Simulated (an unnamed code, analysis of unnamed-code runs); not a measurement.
# KAuF4 (I4/mcm): the host for defect calculations, part 2 of 4

Before any defect goes in: KAuF4 (I4/mcm) at rest, and how it screens a charge.

unnamed code; plane-wave PAW DFT, PBEsol; relaxation of the host's cell and atoms (the session's first sound run).

So far: Set-up; Host cell relaxation. The relaxed cell has a = 6.051, c = 11.333 Å (conventional setting).

## Step 3: Dielectric tensors of the host

The response to a uniform electric field gives the electronic dielectric tensor.

This step: plane-wave PAW DFPT, PBEsol; dielectric tensors, Born charges and zone-centre modes of the host (unnamed code).

Input file eps/input.yaml:

```yaml
crystal:
  lattice:
    - [-3.0252500916, 3.0252500916, 5.6667284181]
    - [3.0252500916, -3.0252500916, 5.6667284181]
    - [3.0252500916, 3.0252500916, -5.6667284181]
  atoms:
    - { symbol: K, position: [0.75, 0.75, 0.0] }
    - { symbol: K, position: [0.25, 0.25, 0.0] }
    - { symbol: Au, position: [0.0, 0.5, 0.5] }
    - { symbol: Au, position: [0.5, 0.0, 0.5] }
    - { symbol: F, position: [0.9586833815, 0.4586833815, 0.1784695135] }
    - { symbol: F, position: [0.719786132, 0.219786132, 0.1784695135] }
    - { symbol: F, position: [0.0413166185, 0.5413166185, 0.8215304865] }
    - { symbol: F, position: [0.5413166185, 0.719786132, 0.5] }
    - { symbol: F, position: [0.280213868, 0.780213868, 0.8215304865] }
    - { symbol: F, position: [0.780213868, 0.9586833815, 0.5] }
    - { symbol: F, position: [0.4586833815, 0.280213868, 0.5] }
    - { symbol: F, position: [0.219786132, 0.0413166185, 0.5] }
basis:
  ecutwfc: 420
hamiltonian:
  xc: pbesol
kpoints:
  mp_grid: { grid: [6, 6, 6] }
scf:
  occupations: { method: fixed }
  max_iter: 100
phonons:
  method: dfpt
  dielectric: true
  rigid_motions: translations
```

The run is started by

```console
> dft run input.yaml --threads 4 --pin off --max-ram 7536MiB --backend cpu --events-out ev --progress --plain --runs-dir out
```

Numbers of over 12 decimals in the logs are rounded to 6 here.

What it wrote:

```text
[...]
Crystal: 12 atoms, lattice volume = 207.451 Å³
Basis set: ecut = 420 eV, 4051 PW (Γ), exchange–correlation on 96×96×96 points (8 copies of the dense FFT grid, shifted against one another)
Bands: 68, of which v1, the nominal top of the filled ones, is band 56 counted from 1 (55 counted from 0)
Symmetry: 16 space group operations
k-points: 112 of 216 (irreducible under 1 space group operation, time reversal used)
[...]
SCF iter   1: F=—  HF=-35448.869805 eV  |F-HF|=—  |Δ(HF+E_count)|=         —  Δρ=1.12e-2  dr2=1.52e-1  ethr=1.77e-3  ⟨swp⟩=5.0  Hψ=25661  notcnv=0  defer=1119
[...]
SCF iter   9: F=-35448.831640 eV  HF=-35448.831640 eV  |F-HF|=5.82e-11  |Δ(HF+E_count)|=   2.86e-9  Δρ=1.25e-7  dr2=3.64e-11  ethr=1.00e-12  ⟨swp⟩=15.6  Hψ=53293  notcnv=0
SCF 1 converged in 9 iterations: F = -35448.831640 eV  dr2 = 3.64e-11
[...]
NSCF: frozen V_eff on 4 k-points
DFPT response loops at Γ: preconditioner auto → none (the input reference at scf.mixing.eps_inf says where Resta's filter doesn't serve); β = 0.50; Broyden in place of MSR1
── the response to a field inside a basis, on 6×6×6 k-points: an SCF that follows is theirs, and a resumed run solves both again ──
Bands: 57, of which v1, the nominal top of the filled ones, is band 56 counted from 1 (55 counted from 0)
k-points: 28 of 216
[...]
Eigensolver: Dense (28 Hₖ)
SCF iter   1: F=—  HF=-35448.455471 eV  |F-HF|=—  |Δ(HF+E_count)|=         —  Δρ=4.83e-4  dr2=1.50e-4  ethr=1.00e-1
[...]
SCF iter   6: F=-35448.455587 eV  HF=-35448.455587 eV  |F-HF|=5.55e-8  |Δ(HF+E_count)|=   2.73e-7  Δρ=1.96e-6  dr2=1.36e-8  ethr=1.10e-10
SCF 1 converged in 6 iterations: F = -35448.455587 eV  dr2 = 1.36e-8
[...]
SCF converged after 9 iterations
Free energy (F): -35448.831640 eV
[...]
Internal energy: -35448.831640 eV  (E = F + TS)
E sigma→0 (E₀):  -35448.831640 eV
Fermi energy:    2.603665 eV
[...]
--- Band table (eV; the first three rows and the last of 112) ---
[...]
[... further k-points left out ...]
--- Phonons (Γ-DFPT): 6 representative perturbations + reference, on 112 of 216 k-points (Σ response iterations 24) ---
  k mesh reduced under 1 symmetry operation, with k and −k counted as one. Each operation leaves every solved perturbation unchanged. A smaller set is not considered because the run solves the response to a homogeneous field
  ASR residual: 1.191e-4 → 0.000e0 eV/Å²; symmetrization residual: 8.999e-6 eV/Å²
  ASR residual per site (eV/Å²): 2.56e-5 2.56e-5 1.19e-4 1.19e-4 2.40e-5 2.40e-5 2.40e-5 2.40e-5 2.40e-5 2.40e-5 2.40e-5 2.40e-5
  Γ frequencies (cm⁻¹): 0.00 0.00 0.00 48.36 53.69 53.69 58.09 58.09 93.79 113.08 115.90 115.90 123.03 123.03 128.77 138.01 138.01 158.61 197.21 206.42 210.20 230.71 235.70 240.73 240.73 243.55 250.25 250.25 545.37 545.37 570.29 573.16 574.70 577.76 577.76 [...]
  ε∞ (high-frequency dielectric tensor):
        2.292653    -0.000000     0.000000
       -0.000000     2.292653     0.000000
        0.000000     0.000000     2.425885
  ε⁰ (static dielectric tensor: ions relaxed, cell fixed):
        4.582144    -0.000000    -0.000000
       -0.000000     4.582144    -0.000000
       -0.000000    -0.000000     4.682286
  ε⁰ − ε∞ (ionic part):
        2.289491    -0.000000    -0.000000
       -0.000000     2.289491    -0.000000
       -0.000000    -0.000000     2.256401
  softest optical mode at Γ: 48.36 cm⁻¹; the repairs (sum rule, projections) moved no ω² at Γ by more than (2.24 cm⁻¹)²
  Born effective charges Z* (e; rows j = field, columns β = displacement):
    site 0:
         1.23433   -0.00000   -0.00000
        -0.00000    1.23433    0.00000
        -0.00000   -0.00000    1.43494
    site 1:
         1.23433   -0.00000   -0.00000
        -0.00000    1.23433    0.00000
         0.00000   -0.00000    1.43494
    site 2:
         1.83129    0.82180   -0.00000
         0.82180    1.83129    0.00000
         0.00000   -0.00000    2.32774
    site 3:
         1.83129   -0.82180   -0.00000
        -0.82180    1.83129    0.00000
         0.00000   -0.00000    2.32774
    site 4:
        -0.76640   -0.27464    0.40517
        -0.27464   -0.76640    0.40517
         0.37345    0.37345   -0.94067
    site 5:
        -0.76640   -0.27464   -0.40517
        -0.27464   -0.76640   -0.40517
        -0.37345   -0.37345   -0.94067
    site 6:
        -0.76640   -0.27464    0.40517
        -0.27464   -0.76640    0.40517
         0.37345    0.37345   -0.94067
    site 7:
        -0.76640    0.27464   -0.40517
         0.27464   -0.76640    0.40517
        -0.37345    0.37345   -0.94067
    site 8:
        -0.76640   -0.27464   -0.40517
        -0.27464   -0.76640   -0.40517
        -0.37345   -0.37345   -0.94067
    site 9:
        -0.76640    0.27464    0.40517
         0.27464   -0.76640   -0.40517
         0.37345   -0.37345   -0.94067
    site 10:
        -0.76640    0.27464   -0.40517
[...]
site 11:
[...]
Z* charge neutrality: 8.240e-3 e pre-enforcement
  solved inside a basis spanned on kpoints, on 6×6×6 k-points, its susceptibility summed on 8×8×10: ε∞ is read to err by 8.0e-3, Z* by 2.3e-2 e (field_mesh: kpoints solves on kpoints); Z* is corrected for what the basis lacks
  optical modes at Γ without the LO–TO term, one row a degenerate level:
      ω (cm⁻¹)  modes    IR ((D/Å)²/amu)
[...]
optical modes at Γ + LO–TO along q̂ = [1.0000, 0.0000, 0.0000]:
      ω (cm⁻¹)  modes    IR ((D/Å)²/amu)
[...]
optical modes at Γ + LO–TO along q̂ = [0.0000, 1.0000, 0.0000]:
      ω (cm⁻¹)  modes    IR ((D/Å)²/amu)
[...]
optical modes at Γ + LO–TO along q̂ = [0.0000, 0.0000, 1.0000]:
      ω (cm⁻¹)  modes    IR ((D/Å)²/amu)
[...]
210.20      1             0.0000
        234.29      1             0.4557
        235.70      1             0.0000
        240.73      2             2.6187
        243.55      1             0.0000
        250.25      2             1.6145
        545.37      2             0.0000
        570.29      1             0.0000
        573.16      1             0.0000
        574.70      1             0.0000
        577.76      2            14.2730
        624.20      1            12.5810
```

Elapsed: 3.2 min, on 4 threads of AMD EPYC 9R45, shared host; peak memory 5.1 GiB; 12 min of CPU time.

Electronic dielectric tensor:

```
2.29 0.00 0.00
0.00 2.29 0.00
0.00 0.00 2.43
```

Static dielectric tensor:

```
4.58 0.00 0.00
0.00 4.58 0.00
0.00 0.00 4.68
```

The principal values of the electronic dielectric tensor are 2.29, 2.29 and 2.43. The principal values of the static dielectric tensor are 4.58, 4.58 and 4.68.

## Step 4: Primitive cell on a dense mesh

A dense mesh gives the host's converged energy, against which the supercell's sampling is tested.

This step: plane-wave PAW DFT, PBEsol; single point of the host's primitive cell on a dense mesh (unnamed code).

dense/input.yaml, as its differences from eps/input.yaml of step 3:

```diff
@@ -20,2 +20,3 @@
   ecutwfc: 420
+  xc_grid: 2
 hamiltonian:
@@ -23,9 +24,5 @@
 kpoints:
-  mp_grid: { grid: [6, 6, 6] }
+  mp_grid: { grid: [7, 7, 7] }
 scf:
-  occupations: { method: fixed }
-  max_iter: 100
-phonons:
-  method: dfpt
-  dielectric: true
-  rigid_motions: translations
+  occupations: { method: fermi_dirac, width: 0.01 }
+  max_iter: 80
```

What it wrote:

```text
[...]
Crystal: 12 atoms, lattice volume = 207.451 Å³
Basis set: ecut = 420 eV, 4051 PW (Γ), exchange–correlation on 96×96×96 points (8 copies of the dense FFT grid, shifted against one another)
Bands: 68, of which v1, the nominal top of the filled ones, is band 56 counted from 1 (55 counted from 0)
Symmetry: 16 space group operations
[...]
k-points: 40 of 343
[...]
SCF iter   1: F=—  HF=-35448.868384 eV  |F-HF|=—  |Δ(HF+E_count)|=         —  Δρ=1.12e-2  dr2=1.50e-1  ethr=1.77e-3  ⟨swp⟩=6.5  Hψ=10846  notcnv=0  defer=40
[...]
SCF iter   7: F=-35448.831514 eV  HF=-35448.831514 eV  |F-HF|=1.88e-8  |Δ(HF+E_count)|=   3.96e-7  Δρ=1.95e-6  dr2=8.21e-9  ethr=1.85e-10  ⟨swp⟩=2.2  Hψ=5007  notcnv=0
SCF 1 converged in 7 iterations: F = -35448.831514 eV  dr2 = 8.21e-9
[...]
SCF converged after 7 iterations
Free energy (F): -35448.831514 eV
[...]
Internal energy: -35448.831514 eV  (E = F + TS)
E sigma→0 (E₀):  -35448.831514 eV
Fermi energy:    3.839693 eV
[...]
```

It took 1.6 s on 4 threads; peak memory 0.89 GiB; 6.1 s of CPU time.

## Step 5: Self-consistent run

This step: plane-wave PAW DFT, PBEsol; single point of the defect-free supercell, a test of its k-points (unnamed code).

System of this step: KAuF4 (I4/mcm). The cell holds 48 atoms: 8 K, 8 Au and 32 F. Cell: a = 8.557 Å, b = 8.557 Å, c = 11.333 Å, α = 90.0°, β = 90.0°, γ = 90.0°.

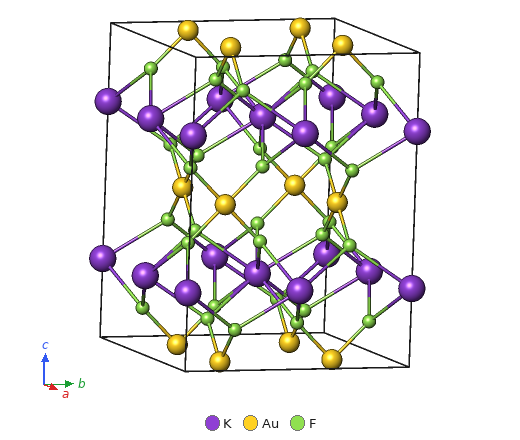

The cell of this step (potassium purple, gold yellow, fluorine green). Some periodic images of atoms are drawn too.

Input file pristine.sampling/input.yaml:

```yaml
crystal:
  lattice:
    - [6.0505001831, 6.0505001831, 0.0]
    - [-6.0505001831, 6.0505001831, 0.0]
    - [0.0, 0.0, 11.3334568362]
  atoms:
    - { symbol: K, position: [0.0, 0.0, 0.75] }
    - { symbol: K, position: [0.0, 0.5, 0.25] }
    - { symbol: K, position: [0.5, 0.0, 0.25] }
    - { symbol: K, position: [0.5, 0.5, 0.75] }
    - { symbol: K, position: [0.0, 0.0, 0.25] }
    - { symbol: K, position: [0.0, 0.5, 0.75] }
    - { symbol: K, position: [0.5, 0.0, 0.75] }
    - { symbol: K, position: [0.5, 0.5, 0.25] }
    - { symbol: Au, position: [0.25, 0.25, 0.5] }
    - { symbol: Au, position: [0.25, 0.75, 0.0] }
    - { symbol: Au, position: [0.75, 0.25, 0.0] }
    - { symbol: Au, position: [0.75, 0.75, 0.5] }
    - { symbol: Au, position: [0.25, 0.25, 0.0] }
    - { symbol: Au, position: [0.25, 0.75, 0.5] }
    - { symbol: Au, position: [0.75, 0.25, 0.5] }
    - { symbol: Au, position: [0.75, 0.75, 0.0] }
    - { symbol: F, position: [0.0892347567, 0.25, 0.6194486248] }
    - { symbol: F, position: [0.0892347567, 0.75, 0.1194486248] }
    - { symbol: F, position: [0.5892347567, 0.25, 0.1194486248] }
    - { symbol: F, position: [0.5892347567, 0.75, 0.6194486248] }
    - { symbol: F, position: [0.0892347567, 0.25, 0.3805513752] }
    - { symbol: F, position: [0.0892347567, 0.75, 0.8805513752] }
    - { symbol: F, position: [0.5892347567, 0.25, 0.8805513752] }
    - { symbol: F, position: [0.5892347567, 0.75, 0.3805513752] }
    - { symbol: F, position: [0.4107652433, 0.25, 0.3805513752] }
    - { symbol: F, position: [0.4107652433, 0.75, 0.8805513752] }
    - { symbol: F, position: [0.9107652433, 0.25, 0.8805513752] }
    - { symbol: F, position: [0.9107652433, 0.75, 0.3805513752] }
    - { symbol: F, position: [0.25, 0.4107652433, 0.8805513752] }
    - { symbol: F, position: [0.25, 0.9107652433, 0.3805513752] }
    - { symbol: F, position: [0.75, 0.4107652433, 0.3805513752] }
    - { symbol: F, position: [0.75, 0.9107652433, 0.8805513752] }
    - { symbol: F, position: [0.4107652433, 0.25, 0.6194486248] }
    - { symbol: F, position: [0.4107652433, 0.75, 0.1194486248] }
    - { symbol: F, position: [0.9107652433, 0.25, 0.1194486248] }
    - { symbol: F, position: [0.9107652433, 0.75, 0.6194486248] }
    - { symbol: F, position: [0.25, 0.4107652433, 0.1194486248] }
    - { symbol: F, position: [0.25, 0.9107652433, 0.6194486248] }
    - { symbol: F, position: [0.75, 0.4107652433, 0.6194486248] }
    - { symbol: F, position: [0.75, 0.9107652433, 0.1194486248] }
    - { symbol: F, position: [0.25, 0.0892347567, 0.1194486248] }
    - { symbol: F, position: [0.25, 0.5892347567, 0.6194486248] }
    - { symbol: F, position: [0.75, 0.0892347567, 0.6194486248] }
    - { symbol: F, position: [0.75, 0.5892347567, 0.1194486248] }
    - { symbol: F, position: [0.25, 0.0892347567, 0.8805513752] }
    - { symbol: F, position: [0.25, 0.5892347567, 0.3805513752] }
    - { symbol: F, position: [0.75, 0.0892347567, 0.3805513752] }
    - { symbol: F, position: [0.75, 0.5892347567, 0.8805513752] }
basis:
  ecutwfc: 420
  xc_grid: 2
hamiltonian:
  xc: pbesol
kpoints:
  mp_grid: { grid: [1, 1, 1] }
scf:
  occupations: { method: fermi_dirac, width: 0.01 }
  max_iter: 80
```

What it wrote:

```text
[...]
Crystal: 48 atoms, lattice volume = 829.803 Å³
Basis set: ecut = 420 eV, 16165 PW (Γ), exchange–correlation on 120×120×160 points (8 copies of the dense FFT grid, shifted against one another)
Bands: 272, of which v1, the nominal top of the filled ones, is band 224 counted from 1 (223 counted from 0)
Symmetry: 64 space group operations
[...]
k-points: 1
[...]
SCF iter   1: F=—  HF=-141795.543737 eV  |F-HF|=—  |Δ(HF+E_count)|=         —  Δρ=1.12e-2  dr2=6.07e-1  ethr=1.77e-3  ⟨swp⟩=7.0  Hψ=1052  notcnv=0  defer=10
[...]
SCF iter   7: F=-141795.383731 eV  HF=-141795.383731 eV  |F-HF|=1.54e-7  |Δ(HF+E_count)|=   2.29e-6  Δρ=2.28e-6  dr2=5.02e-8  ethr=1.85e-10  ⟨swp⟩=3.0  Hψ=492  notcnv=0
SCF 1 converged in 7 iterations: F = -141795.383731 eV  dr2 = 5.02e-8
[...]
SCF converged after 7 iterations
Free energy (F): -141795.383731 eV
[...]
Internal energy: -141795.383731 eV  (E = F + TS)
E sigma→0 (E₀):  -141795.383731 eV
Fermi energy:    3.836499 eV
[...]
```

Wall time 1.1 s (4 threads); peak memory 1 GiB.

Numbers from this step:

| Item | Value |
| --- | --- |
| energy over dense mesh | -0.001202 eV/atom |

[end of part 2 of 4]

[Logs are printed without paths, hosts, clocks, repeated set-up lines and the standing remarks that a program may print on its own settings, such as how far it seeks lower states.]

[Hosts, paths, dates, database ids (printed as entryN), source tags and the programs' standing remarks are cut or masked in the printed files.]

[Runs of the host that timed out are not shown.]

[For some hosts the program warned that the k-mesh of the response run may be too coarse for force constants and the static dielectric constant; such warnings are not always shown.]
